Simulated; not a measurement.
# Geometry relaxation, with input and output: BN (part 1 of 2)

BN (2 atoms in the cell), computed with DFT PBEsol, scalar-relativistic, plane waves, PAW, no spin polarisation.

The structure derives from a Materials Project entry. It belongs to a series of runs on one base structure; here: volume × 0.98, shape and atoms relaxed. Figures and captions count atoms from 1; the log counts them from 0 in places.

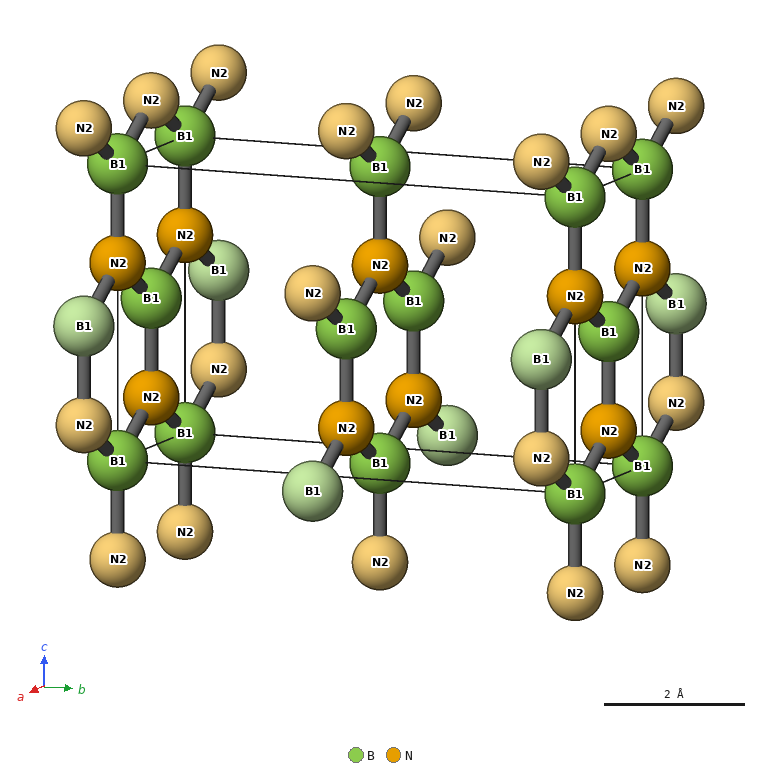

**Figure 1.** The input geometry (ball-and-stick view of the cell 4 times as large as that of the calculation, set on its symmetry axes, seen slightly off an axis; neighbours outside the cell are drawn fainter; atoms are numbered from 1 in the order of the input). Near neighbours in the crystal (not all of them lie inside the picture): B has 3 N at 1.44 Å; N has 3 B at 1.44 Å.

## Input
```yaml
crystal:
  lattice:
    - [0.0, 3.545665297, 2.1532478985]
    - [1.2440332712, 0.0, 2.1532478985]
    - [1.2440332712, 3.545665297, 0.0]
  atoms:
    - { symbol: B, position: [6.55587e-05, 6.55587e-05, 0.9999344413] }
    - { symbol: "N", position: [0.6666344313, 0.6666344313, 0.3333655687] }
basis:
  ecutwfc: 420
kpoints:
  mp_grid: { grid: [12, 12, 12] }
hamiltonian:
  xc: pbesol
scf:
  occupations: { method: fixed }
output:
  forces: true
  stress: true
  eigenvalues: true
  write_density: true
  write_potential: true
  elf: true
  volumetric_format: npy
relax:
  adjacent_minimum: "off"
  f_tol: 0.001
  max_steps: 60
  cell: { stress_tol: 0.01, fix: [volume] }
```

Hardware: 1 thread of Intel Xeon @ 2.50GHz (Skylake/Cascade Lake), 189 GiB of memory available, shared host.

Launch command:
```bash
dft run input.yaml --threads 1 --pin off --max-ram 3072MiB --backend cpu --events-out ev --progress --plain --runs-dir out
```

## What the program printed
```
Engine: dft, x86_64-unknown-linux-gnu
Pseudopotentials: kind: paw
Pseudopotential: B, paw, valence charge 3, recommended cutoff 420 eV (normal), B.paw
Pseudopotential: N, paw, valence charge 5, recommended cutoff 420 eV (normal), N.paw
Functional definition: PBEsol
  exchange = pbesol_x
  correlation = pbesol_c
Crystal: 2 atoms, lattice volume = 18.996 Å³
Basis set: ecut = 420 eV, 353 PW (Γ), exchange–correlation on 60×36×54 points (8 copies of the dense FFT grid, shifted against one another)
Bands: 8, of which v1, the nominal top of the filled ones, is band 4 counted from 1 (3 counted from 0)
Symmetry: 4 space group operations
Space group: Fmm2 (ITA 42), of the structure as read, at distance tolerance 2.7e-5 Å
k-points: 280 of 1728 (time reversal used)
Non-local potential: B, projectors of the file, l = 0: 2, l = 1: 2, l = 2: 1
Non-local potential: N, projectors of the file, l = 0: 2, l = 1: 2, l = 2: 1
PAW form: soft (Blöchl's): semilocal exchange-correlation on the pseudo side does not see the compensation charge
PAW frozen core: B, regenerated for the run's functional, and the local potential with it (the file was generated under x = pbe(κ = 0.804, μ = 0.2195149727645171), c = pbe(β = 0.06672455060314922))
PAW frozen core: N, regenerated for the run's functional, and the local potential with it (the file was generated under x = pbe(κ = 0.804, μ = 0.2195149727645171), c = pbe(β = 0.06672455060314922))
PAW one-centre angular grid: B, 110 points (default); XC on 64 Gauss nodes
PAW one-centre angular grid: N, 110 points (default); XC on 64 Gauss nodes
Initial density: superposition of atomic densities (neutral atoms: chi_scale 0, normalization atom), corrected by the library's trained network
Initial wavefunctions: pseudopotential atomic-orbital guess
Functional: x = pbesol(κ = 0.804, μ = 0.12345679012345678), c = pbesol(β = 0.046)
SCF iter   1: F=—  HF=-533.774976 eV  |F-HF|=—  |Δ(HF+E_count)|=         —  Δρ=8.67e-3  dr2=1.27e-2  ethr=1.77e-3  ⟨swp⟩=3.9  Hψ=12675  notcnv=0  defer=441
preconditioner: auto → none  [insulator: Δε(μ)=3.739 eV  Ē_g=18.426 eV  n_scr=2 (ndim 8)  ℏωp=24.1 eV  f_vac=0.061  ε∞_Penn≈2.7]
SCF iter   2: F=—  HF=-533.772275 eV  |F-HF|=—  |Δ(HF+E_count)|=   2.70e-3  Δρ=2.99e-3  dr2=1.15e-3  ethr=1.59e-4  ⟨swp⟩=2.9  Hψ=5926  notcnv=0  defer=558
SCF iter   3: F=—  HF=-533.772012 eV  |F-HF|=—  |Δ(HF+E_count)|=   2.63e-4  Δρ=8.22e-4  dr2=6.48e-5  ethr=1.44e-5  ⟨swp⟩=2.2  Hψ=3655  notcnv=0  defer=559
SCF iter   4: F=—  HF=-533.772070 eV  |F-HF|=—  |Δ(HF+E_count)|=   5.85e-5  Δρ=1.29e-4  dr2=1.07e-6  ethr=8.10e-7  ⟨swp⟩=2.7  Hψ=3796  notcnv=0  defer=538
iter 5 did not close the SCF: its close was put off for the readings that it lacked (scf_convergence_deferred on its scf_iter line)
SCF iter   5: F=-533.772074 eV  HF=-533.772074 eV  |F-HF|=7.70e-8  |Δ(HF+E_count)|=   3.50e-6  Δρ=1.67e-5  dr2=1.16e-8  ethr=1.34e-8  ⟨swp⟩=2.6  Hψ=3209  notcnv=0  defer=559
SCF iter   6: F=-533.772074 eV  HF=-533.772074 eV  |F-HF|=4.02e-10  |Δ(HF+E_count)|=   8.28e-8  Δρ=1.00e-6  dr2=9.52e-11  ethr=1.45e-10  ⟨swp⟩=7.5  Hψ=14941  notcnv=0
SCF 1 converged in 6 iterations: F = -533.772074 eV  dr2 = 9.52e-11
  greatest PAW one-centre occupation: 0.797 electrons in one spin orbital (limit 2), on the N atom at site 1 (counted from 0), in its partial waves of l = 0
relax step   1: F+E_penalty+E_count = -533.77207376 eV  Δ(F+E_penalty+E_count) = +0.000e0 eV  max|allowed force component| = 4.198e-4 eV/Å  Δτ_max = 0.0000 Å  P = +4.723 GPa  Ω = 18.996 Å³  fix = [volume]  reactions: volume +4.723 GPa  (6 SCF iters, dr2 threshold 1.00e-7 eV, accepted)
Basis set: ecut = 420 eV, 357 PW (Γ), exchange–correlation on 60×36×54 points (8 copies of the dense FFT grid, shifted against one another)
Initial density: handed on by an earlier stage of this run
Initial wavefunctions: those handed on with the density
iter 1 solved again at ethr=7.66e-6 eV; its pass at ethr=3.10e-3 eV (dr2=6.13e-4 eV) is discarded
SCF iter   1: F=—  HF=-533.776843 eV  |F-HF|=—  |Δ(HF+E_count)|=         —  Δρ=2.08e-3  dr2=5.77e-4  ethr=7.66e-6  ⟨swp⟩=1.9  Hψ=17195  notcnv=0  defer=536
preconditioner: auto → none  [insulator: Δε(μ)=3.769 eV  Ē_g=18.381 eV  n_scr=2 (ndim 8)  ℏωp=24.1 eV  f_vac=0.037  ε∞_Penn≈2.7]
SCF iter   2: F=—  HF=-533.776673 eV  |F-HF|=—  |Δ(HF+E_count)|=   1.70e-4  Δρ=8.12e-4  dr2=6.87e-5  ethr=7.22e-6  ⟨swp⟩=2.5  Hψ=3773  notcnv=0  defer=558
SCF iter   3: F=—  HF=-533.776662 eV  |F-HF|=—  |Δ(HF+E_count)|=   1.11e-5  Δρ=3.20e-4  dr2=8.70e-6  ethr=8.59e-7  ⟨swp⟩=2.7  Hψ=3573  notcnv=0  defer=27
SCF iter   4: F=—  HF=-533.776663 eV  |F-HF|=—  |Δ(HF+E_count)|=   8.92e-7  Δρ=5.38e-5  dr2=2.98e-7  ethr=1.09e-7  ⟨swp⟩=2.1  Hψ=3361  notcnv=0  defer=50
SCF iter   5: F=-533.776663 eV  HF=-533.776663 eV  |F-HF|=9.38e-10  |Δ(HF+E_count)|=   2.03e-7  Δρ=2.59e-6  dr2=4.89e-10  ethr=2.50e-9  ⟨swp⟩=9.5  Hψ=16779  notcnv=0
SCF 2 converged in 5 iterations: F = -533.776663 eV  dr2 = 4.89e-10
  greatest PAW one-centre occupation: 0.796 electrons in one spin orbital (limit 2), on the N atom at site 1 (counted from 0), in its partial waves of l = 0
relax step   2: F+E_penalty+E_count = -533.77666281 eV  Δ(F+E_penalty+E_count) = -4.589e-3 eV  max|allowed force component| = 1.209e-3 eV/Å  Δτ_max = 0.0000 Å  P = +2.004 GPa  Ω = 18.996 Å³  energy of the carried Pulay correction = +1.044e-4 eV  fix = [volume]  reactions: volume +2.004 GPa  (5 SCF iters, dr2 threshold 2.00e-7 eV, accepted)
Basis set: ecut = 420 eV, 365 PW (Γ), exchange–correlation on 60×36×54 points (8 copies of the dense FFT grid, shifted against one another)
iter 1 solved again at ethr=2.31e-6 eV; its pass at ethr=3.10e-3 eV (dr2=1.85e-4 eV) is discarded
SCF iter   1: F=—  HF=-533.777597 eV  |F-HF|=—  |Δ(HF+E_count)|=         —  Δρ=1.31e-3  dr2=2.33e-4  ethr=2.31e-6  ⟨swp⟩=2.1  Hψ=17083  notcnv=0  defer=546
preconditioner: auto → none  [insulator: Δε(μ)=3.741 eV  Ē_g=18.333 eV  n_scr=2 (ndim 8)  ℏωp=24.1 eV  f_vac=0.031  ε∞_Penn≈2.7]
SCF iter   2: F=—  HF=-533.777529 eV  |F-HF|=—  |Δ(HF+E_count)|=   6.80e-5  Δρ=5.17e-4  dr2=2.83e-5  ethr=2.31e-6  ⟨swp⟩=2.1  Hψ=3725  notcnv=0  defer=560
SCF iter   3: F=—  HF=-533.777524 eV  |F-HF|=—  |Δ(HF+E_count)|=   4.60e-6  Δρ=2.04e-4  dr2=3.57e-6  ethr=3.53e-7  ⟨swp⟩=2.8  Hψ=3585  notcnv=0  defer=560
SCF iter   4: F=-533.777524 eV  HF=-533.777524 eV  |F-HF|=7.47e-8  |Δ(HF+E_count)|=   3.58e-7  Δρ=3.44e-5  dr2=1.21e-7  ethr=2.50e-9  ⟨swp⟩=9.3  Hψ=18606  notcnv=0
SCF 3 converged in 4 iterations: F = -533.777524 eV  dr2 = 1.21e-7
  greatest PAW one-centre occupation: 0.795 electrons in one spin orbital (limit 2), on the N atom at site 1 (counted from 0), in its partial waves of l = 0
relax step   3: F+E_penalty+E_count = -533.77752437 eV  Δ(F+E_penalty+E_count) = -8.616e-4 eV  max|allowed force component| = 1.437e-3 eV/Å  Δτ_max = 0.0000 Å  P = +0.301 GPa  Ω = 18.996 Å³  energy of the carried Pulay correction = +1.703e-4 eV  fix = [volume]  reactions: volume +0.301 GPa  (4 SCF iters, dr2 threshold 2.00e-7 eV, accepted)
iter 1 solved again at ethr=1.51e-9 eV; its pass at ethr=3.10e-3 eV (dr2=1.21e-7 eV) is discarded
SCF iter   1: F=—  HF=-533.777524 eV  |F-HF|=—  |Δ(HF+E_count)|=         —  Δρ=3.53e-5  dr2=1.21e-7  ethr=1.51e-9  ⟨swp⟩=1.0  Hψ=15540  notcnv=0
preconditioner: auto → none  [insulator: Δε(μ)=3.752 eV  Ē_g=18.343 eV  n_scr=2 (ndim 8)  ℏωp=24.1 eV  f_vac=0.032  ε∞_Penn≈2.7]
SCF iter   2: F=—  HF=-533.777524 eV  |F-HF|=—  |Δ(HF+E_count)|=   1.06e-7  Δρ=1.80e-5  dr2=2.88e-8  ethr=1.51e-9  ⟨swp⟩=1.0  Hψ=2240  notcnv=0
SCF iter   3: F=—  HF=-533.777525 eV  |F-HF|=—  |Δ(HF+E_count)|=   2.80e-8  Δρ=1.97e-6  dr2=6.21e-10  ethr=3.61e-10  ⟨swp⟩=2.7  Hψ=3249  notcnv=0
SCF iter   4: F=-533.777525 eV  HF=-533.777525 eV  |F-HF|=7.98e-11  |Δ(HF+E_count)|=  4.20e-11  Δρ=9.20e-7  dr2=1.17e-10  ethr=1.61e-12  ⟨swp⟩=6.7  Hψ=12104  notcnv=0
SCF 4 converged in 4 iterations: F = -533.777525 eV  dr2 = 1.17e-10
relax step   4: F+E_penalty+E_count = -533.77752451 eV  Δ(F+E_penalty+E_count) = -1.383e-7 eV  max|allowed force component| = 7.088e-4 eV/Å  Δτ_max = 0.0000 Å  P = +0.301 GPa  Ω = 18.996 Å³  energy of the carried Pulay correction = +1.704e-4 eV  fix = [volume]  reactions: volume +0.301 GPa  (4 SCF iters, dr2 threshold 1.29e-10 eV, accepted)
Basis set: ecut = 420 eV, 365 PW (Γ), exchange–correlation on 60×36×50 points (8 copies of the dense FFT grid, shifted against one another)
Initial wavefunctions: pseudopotential atomic-orbital guess (no wavefunctions were taken with the density)
iter 1 solved again at ethr=6.91e-8 eV; its pass at ethr=3.10e-3 eV (dr2=5.53e-6 eV) is discarded
SCF iter   1: F=—  HF=-533.777447 eV  |F-HF|=—  |Δ(HF+E_count)|=         —  Δρ=9.33e-5  dr2=1.52e-7  ethr=6.91e-8  ⟨swp⟩=3.4  Hψ=19354  notcnv=0  defer=492
SCF iter   2: F=—  HF=-533.777449 eV  |F-HF|=—  |Δ(HF+E_count)|=   2.24e-6  Δρ=4.66e-5  dr2=3.56e-8  ethr=1.90e-9  ⟨swp⟩=2.0  Hψ=3095  notcnv=0  defer=432
SCF iter   3: F=—  HF=-533.777449 eV  |F-HF|=—  |Δ(HF+E_count)|=   3.65e-7  Δρ=3.79e-6  dr2=1.95e-9  ethr=4.45e-10  ⟨swp⟩=2.1  Hψ=3284  notcnv=0  defer=433
SCF iter   4: F=—  HF=-533.777449 eV  |F-HF|=—  |Δ(HF+E_count)|=  1.54e-10  Δρ=1.06e-6  dr2=5.79e-11  ethr=2.44e-11  ⟨swp⟩=2.4  Hψ=3353  notcnv=0  defer=433
SCF iter   5: F=—  HF=-533.777449 eV  |F-HF|=—  |Δ(HF+E_count)|=  1.33e-10  Δρ=1.65e-7  dr2=1.55e-12  ethr=7.24e-13 (applied; sched 1.00e-12)  ⟨swp⟩=2.9  Hψ=3424  notcnv=0  defer=433
SCF iter   6: F=-533.777449 eV  HF=-533.777449 eV  |F-HF|=1.14e-13  |Δ(HF+E_count)|=  3.64e-12  Δρ=1.10e-8  dr2=8.21e-15  ethr=1.00e-12  ⟨swp⟩=6.9  Hψ=11143  notcnv=0
SCF 5 converged in 6 iterations: F = -533.777449 eV  dr2 = 8.21e-15
relax step   5: F+E_penalty+E_count = -533.77744928 eV  Δ(F+E_penalty+E_count) = +7.522e-5 eV  max|allowed force component| = 6.847e-4 eV/Å  Δτ_max = 0.0000 Å  P = +0.298 GPa  Ω = 18.996 Å³  fix = [volume]  reactions: volume +0.298 GPa  stress off target by 1.02e-1 GPa on what of the cell is left free  SCF on the basis re-selected at this cell (its energy is not comparable with the rows above)  (6 SCF iters)
basis re-selected at this cell: Δ(F+E_penalty+E_count) = +7.522e-5 eV, ΔP = -0.002 GPa vs the last step (what re-selecting the basis moved, of the pressure what is left beyond the Pulay correction that the steps carried, after the strain that the cell walked since its last selection, with what the two solves' SCF thresholds leave and, on support functions, any second-order correction that the steps lacked; it is no measure of the basis error at this ecutwfc). The dense FFT grid was sized anew with the basis: this SCF ran on 30×18×25 points, the steps before it on 30×18×27, so part of this shift can come from that change (see relax.cell in the input reference). This SCF's stress stands 1.02e-1 GPa from its target on what of the cell is left free (relax.cell.stress_tol is 1.00e-2 GPa) and its largest allowed force component is 6.85e-4 eV/Å (relax.f_tol is 1.00e-3 eV/Å): not within both, so this SCF does not close the relaxation
iter 1 solved again at ethr=1.73e-8 eV; its pass at ethr=3.10e-3 eV (dr2=1.38e-6 eV) is discarded
SCF iter   1: F=—  HF=-533.777455 eV  |F-HF|=—  |Δ(HF+E_count)|=         —  Δρ=1.14e-4  dr2=1.74e-6  ethr=1.73e-8  ⟨swp⟩=2.0  Hψ=16395  notcnv=0  defer=1
preconditioner: auto → none  [insulator: Δε(μ)=3.751 eV  Ē_g=18.338 eV  n_scr=2 (ndim 8)  ℏωp=24.1 eV  f_vac=0.032  ε∞_Penn≈2.7]
SCF iter   2: F=—  HF=-533.777455 eV  |F-HF|=—  |Δ(HF+E_count)|=   6.60e-7  Δρ=4.49e-5  dr2=2.10e-7  ethr=1.73e-8  ⟨swp⟩=2.1  Hψ=3193  notcnv=0  defer=1
SCF iter   3: F=—  HF=-533.777455 eV  |F-HF|=—  |Δ(HF+E_count)|=   3.39e-8  Δρ=1.78e-5  dr2=2.74e-8  ethr=3.24e-10  ⟨swp⟩=9.5  Hψ=15904  notcnv=0
SCF iter   4: F=-533.777455 eV  HF=-533.777455 eV  |F-HF|=5.64e-10  |Δ(HF+E_count)|=   1.78e-9  Δρ=3.27e-6  dr2=9.56e-10  ethr=3.24e-10  ⟨swp⟩=7.2  Hψ=10656  notcnv=0
SCF 6 converged in 4 iterations: F = -533.777455 eV  dr2 = 9.56e-10
relax step   6: F+E_penalty+E_count = -533.77745521 eV  Δ(F+E_penalty+E_count) = -5.925e-6 eV  max|allowed force component| = 7.864e-3 eV/Å  Δτ_max = 0.0001 Å  P = +0.157 GPa  Ω = 18.996 Å³  energy of the carried Pulay correction = +5.197e-6 eV  fix = [volume]  reactions: volume +0.157 GPa  (4 SCF iters, dr2 threshold 2.60e-8 eV, accepted)
iter 1 solved again at ethr=2.79e-9 eV; its pass at ethr=3.10e-3 eV (dr2=2.23e-7 eV) is discarded
```

The PBEsol fixed-volume relaxation behind this (2 atoms in its input) needed 1.9 min on one thread of Intel Xeon at 2.5 GHz (Skylake/Cascade Lake). The machine was shared, and the program was a development build.
